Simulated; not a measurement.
# Magnetic state of EuNi2As2 from several starts

Does EuNi2As2 prefer parallel or opposed moments?

Main program and level: unnamed code; LDA with U = 6 eV on Eu f; plane-wave spin-polarised DFT, collinear, default PAW files, self-consistent single point.

Experimental background.

“Spiral magnetic ordering of the Eu moments in EuNi2As2” (2018, arxiv:1811.07343) reports for EuNi2As2, tetragonal ThCr2Si2 type, by single-crystal neutron diffraction (Bi-flux-grown single crystal, 2 K): moment (ordered Eu moment, in the ab plane) 6.75 ± 0.06 μB [refined with spiral model; absorption correction was difficult for the irregularly shaped …].

## Step 1: Set-up

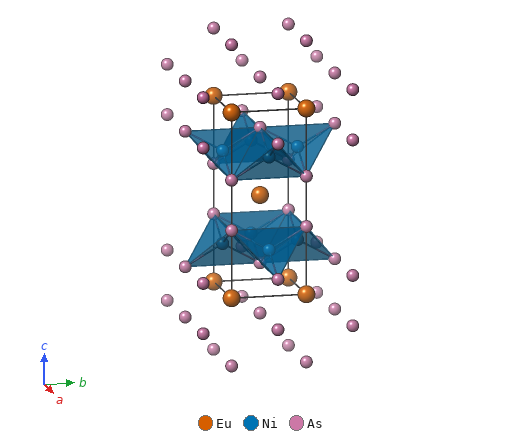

The cell as given, slightly off an axis (europium orange, nickel blue, arsenic pink). This picture shows the conventional cell, with its axes. Some periodic images of atoms are drawn too.

## Step 2: Run 1 (ferro +++)

A self-consistent run from these starting moments shows which magnetic state they lead to.

All moments start parallel, the simplest order.

Contents of input.yaml:

```yaml
crystal:
  lattice:
    - [-2.0437191904, 2.0437191904, 5.0633895075]
    - [2.0437191904, -2.0437191904, 5.0633895075]
    - [2.0437191904, 2.0437191904, -5.0633895075]
  atoms:
    - { symbol: Eu, position: [0.0, 0.0, 0.0], spin: 7.0 }
    - { symbol: Ni, position: [0.75, 0.25, 0.5], spin: 1.0 }
    - { symbol: Ni, position: [0.25, 0.75, 0.5], spin: 1.0 }
    - { symbol: As, position: [0.63540339, 0.63540339, 0.0] }
    - { symbol: As, position: [0.36459661, 0.36459661, 0.0] }
magnetization:
  spin_polarized: true
kpoints:
  mp_grid: { grid: [14, 14, 14] }
hamiltonian:
  xc: lda
  hubbard:
    sites: [{ species: Eu, l: f, u_eff: 6.0 }]
    projectors: ortho-atomic
scf:
  occupations: { method: fermi_dirac, width: 0.1 }
  lower_state_search: "off"
checkpoint:
  write: ground.run
  compress: false
  write_wavefunctions: false
  write_every: 100000
```

Run with:

```sh
> dft run input.yaml --threads 4 --pin off --max-ram 8192MiB --backend cpu --events-out ev --progress --plain --runs-dir out
```

Numbers of over 12 decimals in the logs are rounded to 6 here.

The program printed:

```text
basis.fft_grid_basis auto: the FFT boxes are laid along the combinations [[1, 0, 1], [0, 1, 1], [0, 0, 1]] of the cell's own vectors, 4.087, 4.087 and 5.830 Å long. The dense box has 30×30×40 points. Along the cell's own vectors, as sized, it would have 40×40×40, 1.78 times as many. Of the 16 symmetry operations that the crystal satisfies within crystal.symmetry.tolerance (time reversal apart; of a slab, those that k [...]
Engine: dft, aarch64-unknown-linux-gnu
Pseudopotentials: kind: paw
Pseudopotential: Eu, paw, valence charge 17, recommended cutoff 420 eV (normal), Eu.paw
Pseudopotential: Ni, paw, valence charge 18, recommended cutoff 420 eV (normal), Ni.paw
Pseudopotential: As, paw, valence charge 15, recommended cutoff 420 eV (normal), As.paw
Functional definition: SPW92
  exchange = slater_x
  correlation = pw_c
Crystal: 5 atoms, lattice volume = 84.595 Å³
Basis set: ecut = 420 eV, 1677 PW (Γ), FFT grids on a1+a3, a2+a3, a3
Bands: 56, of which v1, the nominal top of the filled ones, is band 42 counted from 1 (41 counted from 0)
Symmetry: 16 space group operations
Space group: I4/mmm (ITA 139), of the structure as read, at distance tolerance 4.4e-5 Å
Magnetic group: BNS 139.531 (UNI 1191), of the structure as read, at distance tolerance 4.4e-5 Å
k-points: 244 of 2744
Non-local potential: Eu, projectors of the file, l = 0: 3, l = 1: 2, l = 2: 2, l = 3: 3
Non-local potential: Ni, projectors of the file, l = 0: 3, l = 1: 2, l = 2: 3, l = 3: 1
Non-local potential: As, projectors of the file, l = 0: 2, l = 1: 2, l = 2: 3, l = 3: 1
PAW form: soft (Blöchl's): semilocal exchange-correlation on the pseudo side does not see the compensation charge
PAW frozen core: Eu, regenerated for the run's functional, and the local potential with it (the file was generated under x = pbe(κ = 0.804, μ = 0.219515), c = pbe(β = 0.066725))
PAW frozen core: Ni, regenerated for the run's functional, and the local potential with it (the file was generated under x = pbe(κ = 0.804, μ = 0.219515), c = pbe(β = 0.066725))
PAW frozen core: As, regenerated for the run's functional, and the local potential with it (the file was generated under x = pbe(κ = 0.804, μ = 0.219515), c = pbe(β = 0.066725))
PAW one-centre angular grid: Eu, 590 points (default); XC on 64 Gauss nodes
PAW one-centre angular grid: Ni, 590 points (default); XC on 64 Gauss nodes
PAW one-centre angular grid: As, 590 points (default); XC on 64 Gauss nodes
Initial density: superposition of atomic densities (chi_scale 0.1, normalization cell)
Starting moments: Σ|m| = 9 μB on 3 of 5 sites
Initial wavefunctions: pseudopotential atomic-orbital guess
Functional: x = slater, c = lda
SCF iter   1: F=—  HF=-29662.761784 eV  |F-HF|=—  |Δ(HF+E_count)|=         —  Δρ=2.23e-1 (↑2.23e-1 ↓2.02e-1)  dr2=1.34e1  dr2_m=3.19e1  M=7.589 μB ∫|m|=7.666 μB  β_m=0.30  ethr=3.10e-3  ⟨swp⟩=6.1  Hψ=93427  notcnv=0  defer=58
preconditioner: auto → Kerker (q_TF=auto, 2.720 Å⁻¹)  [metal: Δε(μ)=0.006 eV  Ē_g=10.906 eV  σ=0.100 eV  W_gap=0.01  n_scr=32 (ndim 8)  ℏωp=27.1 eV  f_vac=0.000  D(μ)=2.03/eV (n_scr^D=10)]
spin=Collinear: Kerker preconditioning applied to the charge; magnetization (m = ρ↑ − ρ↓) channel mixes plain (no charge-response kernel on spin).
SCF iter   2: F=—  HF=-29662.684212 eV  |F-HF|=—  |Δ(HF+E_count)|=   7.76e-2  Δρ=1.58e-1 (↑1.58e-1 ↓1.21e-1)  dr2=1.55e0  dr2_m=1.49e1  M=7.688 μB ∫|m|=7.785 μB  β_m=0.30  ethr=3.10e-3  ⟨swp⟩=3.1  Hψ=58102  notcnv=0  defer=2772
SCF iter   3: F=—  HF=-29663.008032 eV  |F-HF|=—  |Δ(HF+E_count)|=   3.24e-1  Δρ=1.04e-1 (↑1.04e-1 ↓9.34e-2)  dr2=1.60e0  dr2_m=7.36e0  M=7.465 μB ∫|m|=7.560 μB  β_m=0.30  ethr=1.87e-3  ⟨swp⟩=2.5  Hψ=42666  notcnv=0  defer=2777
SCF iter   4: F=—  HF=-29662.997551 eV  |F-HF|=—  |Δ(HF+E_count)|=   1.05e-2  Δρ=6.61e-2 (↑6.22e-2 ↓6.61e-2)  dr2=1.46e-1  dr2_m=3.15e0  M=7.395 μB ∫|m|=7.492 μB  β_m=0.30  ethr=1.87e-3  ⟨swp⟩=3.3  Hψ=45976  notcnv=0  defer=2773
SCF iter   5: F=—  HF=-29663.227823 eV  |F-HF|=—  |Δ(HF+E_count)|=   2.30e-1  Δρ=6.02e-2 (↑6.02e-2 ↓4.74e-2)  dr2=2.07e-1  dr2_m=2.22e0  M=7.383 μB ∫|m|=7.479 μB  β_m=0.30  ethr=1.76e-4  ⟨swp⟩=3.0  Hψ=56700  notcnv=0  defer=2766
SCF iter   6: F=—  HF=-29663.191133 eV  |F-HF|=—  |Δ(HF+E_count)|=   3.67e-2  Δρ=3.46e-2 (↑3.46e-2 ↓3.37e-2)  dr2=6.72e-2  dr2_m=8.85e-1  M=7.304 μB ∫|m|=7.399 μB  β_m=0.30  ethr=1.76e-4  ⟨swp⟩=3.1  Hψ=50051  notcnv=0  defer=2762
SCF iter   7: F=—  HF=-29663.221282 eV  |F-HF|=—  |Δ(HF+E_count)|=   3.01e-2  Δρ=2.73e-2 (↑2.40e-2 ↓2.73e-2)  dr2=3.90e-2  dr2_m=5.02e-1  M=7.227 μB ∫|m|=7.320 μB  β_m=0.30  ethr=8.10e-5  ⟨swp⟩=2.4  Hψ=41860  notcnv=0  defer=2750
SCF iter   8: F=—  HF=-29663.239528 eV  |F-HF|=—  |Δ(HF+E_count)|=   1.82e-2  Δρ=1.93e-2 (↑1.81e-2 ↓1.93e-2)  dr2=4.45e-3  dr2_m=2.70e-1  M=7.195 μB ∫|m|=7.287 μB  β_m=0.30  ethr=4.70e-5  ⟨swp⟩=1.7  Hψ=29907  notcnv=0  defer=2613
Mixer restart at iter 8: flushing history
spin-set hold released at iteration 8 (site moments contracting): the magnetisation degrees of freedom join the quasi-Newton model from the next iteration; the mixer history was flushed
SCF iter   9: F=—  HF=-29663.251585 eV  |F-HF|=—  |Δ(HF+E_count)|=   1.21e-2  Δρ=1.41e-2 (↑1.38e-2 ↓1.41e-2)  dr2=1.11e-3  dr2_m=1.51e-1  M=7.166 μB ∫|m|=7.256 μB  β_m=0.65  ethr=5.36e-6  ⟨swp⟩=2.0  Hψ=37678  notcnv=0  defer=2613
SCF iter  10: F=—  HF=-29663.272870 eV  |F-HF|=—  |Δ(HF+E_count)|=   2.13e-2  Δρ=6.36e-3 (↑2.56e-3 ↓6.36e-3)  dr2=4.31e-2  dr2_m=4.95e-3  M=7.051 μB ∫|m|=7.134 μB  β_m=0.62  ethr=1.34e-6  ⟨swp⟩=2.5  Hψ=53302  notcnv=0  defer=2613
SCF iter  11: F=—  HF=-29663.268420 eV  |F-HF|=—  |Δ(HF+E_count)|=   4.45e-3  Δρ=3.17e-3 (↑3.17e-3 ↓8.78e-4)  dr2=3.58e-3  dr2_m=2.88e-3  M=7.056 μB ∫|m|=7.139 μB  β_m=0.81  ethr=1.34e-6  ⟨swp⟩=2.9  Hψ=54049  notcnv=0  defer=2613
SCF iter  12: F=—  HF=-29663.269069 eV  |F-HF|=—  |Δ(HF+E_count)|=   6.49e-4  Δρ=1.46e-3 (↑1.46e-3 ↓3.82e-4)  dr2=1.33e-3  dr2_m=5.22e-4  M=7.038 μB ∫|m|=7.122 μB  β_m=0.66  ethr=1.34e-6  ⟨swp⟩=2.0  Hψ=44920  notcnv=0  defer=2610
SCF iter  13: F=—  HF=-29663.268589 eV  |F-HF|=—  |Δ(HF+E_count)|=   4.80e-4  Δρ=6.49e-4 (↑6.49e-4 ↓2.13e-4)  dr2=3.36e-4  dr2_m=6.81e-5  M=7.027 μB ∫|m|=7.114 μB  β_m=0.60  ethr=1.34e-6  ⟨swp⟩=2.1  Hψ=41934  notcnv=0  defer=2610
SCF iter  14: F=—  HF=-29663.268532 eV  |F-HF|=—  |Δ(HF+E_count)|=   5.74e-5  Δρ=1.13e-4 (↑1.13e-4 ↓2.28e-5)  dr2=8.70e-6  dr2_m=2.27e-6  M=7.025 μB ∫|m|=7.116 μB  β_m=0.69  ethr=4.04e-7  ⟨swp⟩=2.0  Hψ=32909  notcnv=0  defer=2610
SCF iter  15: F=—  HF=-29663.268538 eV  |F-HF|=—  |Δ(HF+E_count)|=   6.52e-6  Δρ=5.80e-5 (↑5.26e-5 ↓5.80e-5)  dr2=7.79e-6  dr2_m=1.08e-7  M=7.025 μB ∫|m|=7.116 μB  β_m=0.78  ethr=1.05e-8  ⟨swp⟩=2.1  Hψ=38868  notcnv=0  defer=2610
SCF iter  16: F=—  HF=-29663.268538 eV  |F-HF|=—  |Δ(HF+E_count)|=   2.79e-7  Δρ=3.35e-5 (↑3.09e-5 ↓3.35e-5)  dr2=2.80e-6  dr2_m=8.81e-9  M=7.025 μB ∫|m|=7.117 μB  β_m=0.62  ethr=9.38e-9  ⟨swp⟩=1.0  Hψ=24809  notcnv=0  defer=2610
iter 17 met the thresholds in force, and the SCF goes on: an eigenvalue changes by 0.73 meV, over its tolerance of 0.50 meV (output.eigenvalues, Limitations)
SCF iter  17: F=-29663.268537 eV  HF=-29663.268538 eV  |F-HF|=4.23e-8  |Δ(HF+E_count)|=   3.38e-7  Δρ=2.75e-6 (↑2.31e-6 ↓2.75e-6)  dr2=5.05e-8  dr2_m=2.58e-10  M=7.025 μB ∫|m|=7.117 μB  β_m=0.81  ethr=1.20e-10  ⟨swp⟩=10.2  Hψ=126309  notcnv=0
SCF iter  18: F=-29663.268537 eV  HF=-29663.268538 eV  |F-HF|=1.44e-8  |Δ(HF+E_count)|=   6.37e-9  Δρ=2.46e-6 (↑2.46e-6 ↓1.94e-6)  dr2=1.68e-8  dr2_m=4.34e-10  M=7.025 μB ∫|m|=7.117 μB  ethr=6.09e-11  ⟨swp⟩=1.8  Hψ=58751  notcnv=0
SCF 1 converged in 18 iterations: F = -29663.268537 eV  dr2 = 1.68e-8
  greatest PAW one-centre occupation: 1.002 electrons in one spin orbital (limit 2), on the Ni atom at site 2 (counted from 0), in its partial waves of l = 1
SCF converged after 18 iterations
an eigenvalue changed by more than its tolerance at an iteration that met the thresholds in force, so the SCF went on 1 time: the last check found none over its tolerance
Magnetization: 7.0253 μB (45.0127 up, 37.9873 down)
Absolute magnetization: 7.1191 μB (∫|ρ↑−ρ↓|, with the PAW one-centre terms)
Spin contamination: 0.1311 ħ² per cell (⟨S²⟩ above its minimum at these occupations)
Per-site moments (μB) at R_I (Å): [(6.883851, 1.319598), (-0.00270203, 0.969466), (-0.00270203, 0.969466), (-0.012576, 0.969466), (-0.012576, 0.969466)]
Free energy (F): -29663.268537 eV
Harris-Foulkes:  -29663.268538 eV  (|F-HF|=1.44e-8)
Internal energy: -29663.177155 eV  (E = F + TS)
E sigma→0 (E₀):  -29663.222846 eV
Entropy (-TS):   -0.091382 eV (-18.276 meV/atom)
Fermi energy:    14.657465 eV
--- Per-component energies (eV) ---
  E_band       = -984.290073
  E_kinetic    = 1134.776521
  E_local      = -13386.912198  (includes V_loc(G=0)·N_el)
  E_nonlocal   = 443.030308
  E_hartree    = 6138.755681
  E_xc         = -505.086494
  E_vxc        = -583.809135  (∫ρ·V_xc dr)
  E_hubbard    = 0.279024  (on-site DFT+U / exact-exchange correction)
  E_vhub       = -20.236900  (the Hubbard potential's part of the band-sum identity)
  E_paw        = -12836.579191  (= ΣΔE_a)
  E_vpaw       = -848.636747  (= ΣTr[D̂ρ^β])
  E_aug_tail   = 0.000820  (compensation charges beyond the density's cutoff)
  E_ewald      = -10657.595215
  E_core_change = 6.153589  (= ΣΔE_core)
  E_smearing   = -0.091382  (= −TS)
  E_closure    = 0.000000  (closes the sum)
  Σ components = -29663.268537   (vs F -29663.268537, Δ=0.00e0)
Occupation matrices written to <dir>
```

The job ended after 62 s (4 threads of Arm Neoverse V2, shared host; peak memory 1.9 GiB; 3.9 min of CPU time).

Site moment by atom:

| atom | site moment (μB) |
| --- | --- |
| Eu1 | 6.88 |
| Ni2 | 0.00 |
| Ni3 | 0.00 |
| As4 | -0.01 |
| As5 | -0.01 |

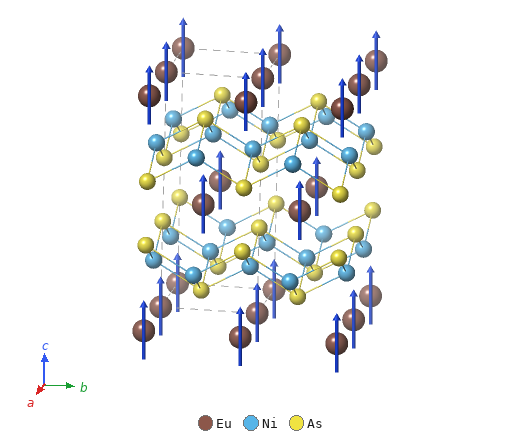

Site moment as arrows, the longest 6.88 μB. Up and down stand for the sign. Arrows give size and sign along the axis of quantisation, drawn up and down the page. 2×2×1 conventional cells are drawn. Some periodic images of atoms are drawn too.

The run ends ferromagnetic, with moments up to 6.88 μB; some typed moments fell under 0.15 μB.

## Step 3: Run 2 (ferri ++−)

Opposed moments come next; the k mesh has the same density, so that energies compare.

Edit input.yaml of step 2 so:

```diff
@@ -8,3 +8,3 @@
     - { symbol: Ni, position: [0.75, 0.25, 0.5], spin: 1.0 }
-    - { symbol: Ni, position: [0.25, 0.75, 0.5], spin: 1.0 }
+    - { symbol: Ni, position: [0.25, 0.75, 0.5], spin: -1.0 }
     - { symbol: As, position: [0.63540339, 0.63540339, 0.0] }
```

The program printed:

```text
[...]
Crystal: 5 atoms, lattice volume = 84.595 Å³
Basis set: ecut = 420 eV, 1677 PW (Γ), FFT grids on a1+a3, a2+a3, a3
Bands: 56, of which v1, the nominal top of the filled ones, is band 42 counted from 1 (41 counted from 0)
Symmetry: 8 space group operations
[...]
k-points: 244 of 2744 (time reversal used)
[...]
Starting moments: Σ|m| = 9 μB on 3 of 5 sites
[...]
SCF iter   1: F=—  HF=-29662.802738 eV  |F-HF|=—  |Δ(HF+E_count)|=         —  Δρ=2.36e-1 (↑2.36e-1 ↓1.86e-1)  dr2=1.34e1  dr2_m=3.18e1  M=7.242 μB ∫|m|=7.685 μB  β_m=0.30  ethr=3.10e-3  ⟨swp⟩=6.0  Hψ=92961  notcnv=0  defer=102
[...]
SCF iter  19: F=-29663.268537 eV  HF=-29663.268538 eV  |F-HF|=1.19e-8  |Δ(HF+E_count)|=   2.17e-8  Δρ=1.60e-6 (↑1.53e-6 ↓1.60e-6)  dr2=1.73e-8  dr2_m=1.74e-10  M=7.025 μB ∫|m|=7.117 μB  ethr=1.20e-10  ⟨swp⟩=10.4  Hψ=99071  notcnv=0
SCF 1 converged in 19 iterations: F = -29663.268537 eV  dr2 = 1.73e-8
[...]
SCF converged after 19 iterations
Magnetization: 7.0253 μB (45.0127 up, 37.9873 down)
Absolute magnetization: 7.1191 μB (∫|ρ↑−ρ↓|, with the PAW one-centre terms)
[...]
Per-site moments (μB) at R_I (Å): [(6.883845, 1.319598), (-0.00270506, 0.969466), (-0.00269933, 0.969466), (-0.012576, 0.969466), (-0.012576, 0.969466)]
Free energy (F): -29663.268537 eV
[...]
Internal energy: -29663.177154 eV  (E = F + TS)
E sigma→0 (E₀):  -29663.222846 eV
Entropy (-TS):   -0.091383 eV (-18.277 meV/atom)
Fermi energy:    14.657477 eV
[...]
Occupation matrices written to <dir>
```

Wall time 1.8 min (4 threads); peak memory 1.9 GiB; 7.1 min of CPU time.

Site moment by atom:

| atom | site moment (μB) |
| --- | --- |
| Eu1 | 6.88 |
| Ni2 | 0.00 |
| Ni3 | 0.00 |
| As4 | -0.01 |
| As5 | -0.01 |

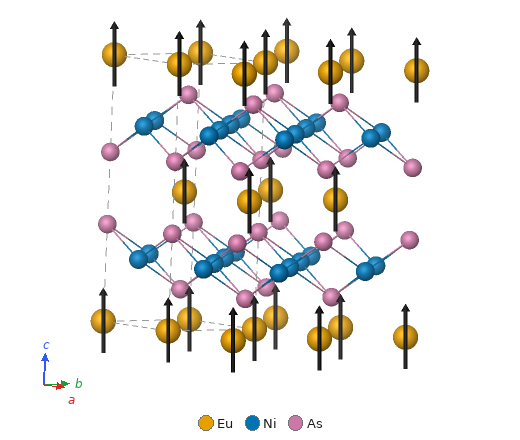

Site moment as arrows, the longest 6.88 μB. Up and down stand for the sign. Arrows give size and sign along the axis of quantisation, drawn up and down the page. 2×2×1 conventional cells are drawn. Some periodic images of atoms are drawn too.

The run ends ferromagnetic, with moments up to 6.88 μB; some typed moments fell under 0.15 μB.

## Step 4: Run 3 (antiferro q=(0,1/2,0) +−+−−+)

Wavevectors q are in fractions of the reciprocal vectors of the first cell as typed.

The cell is doubled to 10 atoms to hold this order.

input.yaml, the sections that differ from step 3:

```yaml
crystal:
  lattice:
    - [-2.0437191904, 2.0437191904, 5.0633895075]
    - [4.0874383808, -4.0874383808, 10.126779015]
    - [2.0437191904, 2.0437191904, -5.0633895075]
  atoms:
    - { symbol: Eu, position: [0.0, 0.0, 0.0], spin: 7.0 }
    - { symbol: Eu, position: [0.0, 0.5, 0.0], spin: -7.0 }
    - { symbol: Ni, position: [0.75, 0.125, 0.5], spin: 1.0 }
    - { symbol: Ni, position: [0.75, 0.625, 0.5], spin: -1.0 }
    - { symbol: Ni, position: [0.25, 0.375, 0.5], spin: -1.0 }
    - { symbol: Ni, position: [0.25, 0.875, 0.5], spin: 1.0 }
    - { symbol: As, position: [0.63540339, 0.317701695, 0.0] }
    - { symbol: As, position: [0.63540339, 0.817701695, 0.0] }
    - { symbol: As, position: [0.36459661, 0.182298305, 0.0] }
    - { symbol: As, position: [0.36459661, 0.682298305, 0.0] }
kpoints:
  mp_grid: { grid: [14, 7, 14] }
# magnetization, hamiltonian, scf, checkpoint: as in step 3
```

The program printed:

```text
[...]
Crystal: 10 atoms, lattice volume = 169.190 Å³
Basis set: ecut = 420 eV, 3343 PW (Γ), FFT grids on a1+a3, a2+2a3, a3
Bands: 111, of which v1, the nominal top of the filled ones, is band 83 counted from 1 (82 counted from 0)
Symmetry: 4 space group operations
[...]
k-points: 372 of 1372
[...]
Starting moments: Σ|m| = 18 μB on 6 of 10 sites
[...]
Free energy (F): -59326.536203 eV
[...]
Internal energy: -59326.353543 eV  (E = F + TS)
E sigma→0 (E₀):  -59326.444873 eV
Entropy (-TS):   -0.182660 eV (-18.266 meV/atom)
Fermi energy:    14.657741 eV
[...]
Occupation matrices written to <dir>
[key lines of the parts left out:]
SCF converged after 17 iterations
Magnetization: 0.0000 μB (83.0000 up, 83.0000 down)
```

Elapsed: 3.4 min, on 4 threads; peak memory 7.4 GiB; 13 min of CPU time.

Site moment by atom:

| atom | site moment (μB) |
| --- | --- |
| Eu1 | 6.88 |
| Eu2 | -6.88 |
| Ni3 | -0.01 |
| Ni4 | 0.01 |
| Ni5 | 0.01 |
| Ni6 | -0.01 |
| As7 | 0.00 |
| As8 | 0.00 |
| As9 | 0.00 |
| As10 | 0.00 |

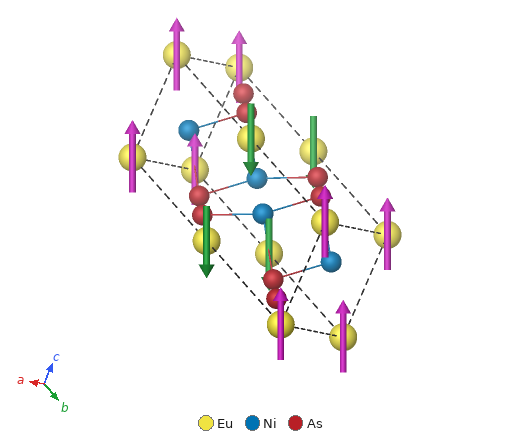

Site moment as arrows, the longest 6.88 μB. Up and down stand for the sign. Arrows give size and sign along the axis of quantisation, drawn up and down the page. The two directions have two colours. Some periodic images of atoms are drawn too.

The run ends antiferromagnetic, with moments up to 6.88 μB; some typed moments fell under 0.15 μB, 0.0872 meV an atom above the first run in free energy.

(Continued in part 2 of 2.)

[Logs and program files are shortened in this print: banners, set-up blocks, solver, clock and traceback lines can be left out without a mark of their own.]

[Logs are printed without paths, hosts, clocks, repeated set-up lines and the standing remarks that a program may print on its own settings, such as how far it seeks lower states.]

[Hosts, paths, dates, database ids (printed as entryN), source tags and the programs' standing remarks are cut or masked in the printed files.]

[Where a cell is said to come from a database of computed structures, the database is the Materials Project.]
